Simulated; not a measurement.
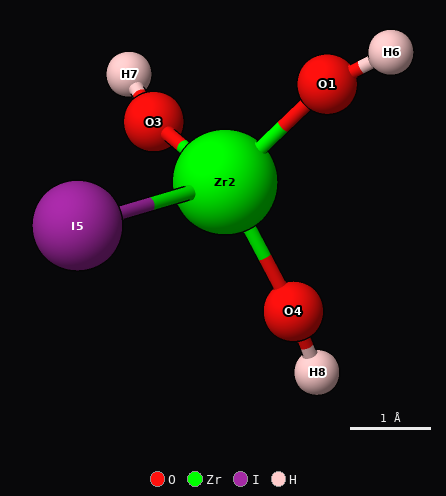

The input geometry (ball-and-stick view, seen at a tilt; atoms are numbered from 1 in the order of the input). Sticks mark near contacts. Bond lengths as drawn: H–O 0.95 Å, I–Zr 2.76 Å and O–Zr 1.91 Å.

Run report: ZrH₃IO₃, single-point calculation

The run: single-point calculation of ZrH₃IO₃, SMILES [OH][Zr]([OH])([OH])[I]. Method and program: RKS BLYP-d4/def2-TZVPD.

The geometry comes from this level: PBE0-D4/def2-TZVP. Figures and captions count atoms from 1; the log counts them from 0 in places.

Input file:
```yaml
crystal:
  periodic: [false, false, false]
  atoms:
    - {symbol: O, position_ang: [-0.720399, 1.590120, 0.581741]}
    - {symbol: Zr, position_ang: [0.045444, 0.054779, -0.253583]}
    - {symbol: O, position_ang: [1.699166, -0.391473, 0.587589]}
    - {symbol: O, position_ang: [-1.161885, -1.419121, -0.146538]}
    - {symbol: I, position_ang: [0.522163, 0.628899, -2.915263]}
    - {symbol: H, position_ang: [-1.316887, 2.197079, 1.009978]}
    - {symbol: H, position_ang: [2.480086, -0.383030, 1.133188]}
    - {symbol: H, position_ang: [-1.547688, -2.277263, 0.002899]}
basis:
  gaussian: {orbitals: def2-TZVPD}
hamiltonian: {xc: {name: BLYP}, dispersion: d4}
output: {forces: true}
```

Machine: 4 threads of Arm Neoverse V1, 23 GiB of memory available, shared host.

Command:
```bash
dft run in.yaml --threads 4 --pin off --events-out ev --progress --plain --max-ram 10444MiB
```

Log:
```
Functional definition: BLYP
  name "BLYP"
  cite "Becke, Phys. Rev. A 38, 3098 (1988) doi:10.1103/PhysRevA.38.3098"
  cite "Lee, Yang & Parr, Phys. Rev. B 37, 785 (1988) doi:10.1103/PhysRevB.37.785"
  parameter beta = 0.0042
  parameter a = 0.04918
  parameter b = 0.132
  parameter c = 0.2533
  parameter d = 0.349
  exchange = b88_x(beta = beta)
  correlation = lyp_c(a = a, b = b, c = c, d = d)
1440 factors; their error is unknown
mean field evaluation 1: about -15554.2390 eV, gradient 1.2e2 eV
mean field evaluation 2: about -15260.8177 eV, gradient 3.3e2 eV
mean field evaluation 4: about -15575.3419 eV, gradient 3.8e1 eV
mean field evaluation 8: about -15578.8387 eV, gradient 1.8e-1 eV
mean field evaluation 16: about -15578.8232 eV, gradient 5.6e-4 eV
mean field -15578.82324438 eV, -572.5111945252 hartree, gradient 3.4e-5 eV, S^2 0.000000; 0 other end points of the search recorded, 0 dependent functions left out
the calculation of the forces begins
reference -15578.82366908 eV, -572.5112101327 hartree; 32, 32 occupied and 214, 214 virtual orbitals, 1440 factors
Total energy: -15579.23222865 eV, -572.5262244199 hartree
Atom 0 at    -0.720399     1.590120     0.581741 Å, force     0.051290     0.283333     0.062948 eV/Å
Atom 1 at     0.045444     0.054779    -0.253583 Å, force     0.085463     0.103084    -0.477334 eV/Å
Atom 2 at     1.699166    -0.391473     0.587589 Å, force     0.223855    -0.191498    -0.008455 eV/Å
Atom 3 at    -1.161885    -1.419121    -0.146538 Å, force    -0.271329    -0.087420    -0.074579 eV/Å
Atom 4 at     0.522163     0.628899    -2.915263 Å, force     0.050138     0.060372    -0.279855 eV/Å
Atom 5 at    -1.316887     2.197079     1.009978 Å, force    -0.395807     0.408786     0.296919 eV/Å
Atom 6 at     2.480086    -0.383030     1.133188 Å, force     0.522517    -0.002725     0.372466 eV/Å
Atom 7 at    -1.547688    -2.277263     0.002899 Å, force    -0.266127    -0.573934     0.107890 eV/Å
Dipole moment:    -0.139668    -0.168278     0.779469 e Å
```

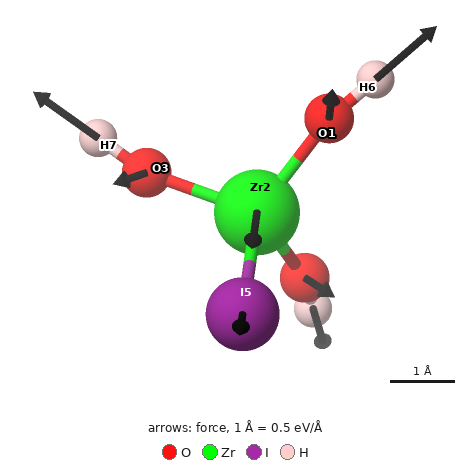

Forces on the atoms as black arrows (ball-and-stick view, seen at a tilt; atoms are numbered from 1 in the order of the input). The largest act on all 3 H atoms (0.64 eV/Å); Zr2 (0.50 eV/Å); all 3 O atoms (0.29 eV/Å); I5 (0.29 eV/Å). The geometry is not a stationary point of this energy.

Key numbers:

| quantity | value |
| --- | --- |
| outcome | converged |
| total energy | −15579.2322 eV |
| mean-field energy | −15578.8237 eV |
| dispersion energy | −0.4086 eV |
| SCF solution under orbital rotations | stable |
| largest force (length of the vector) | 0.642 eV/Å |
| dipole moment | 3.89 D |
| wall time | 4.4 s (CPU time 16 s) |
| peak memory | 0.36 GiB |
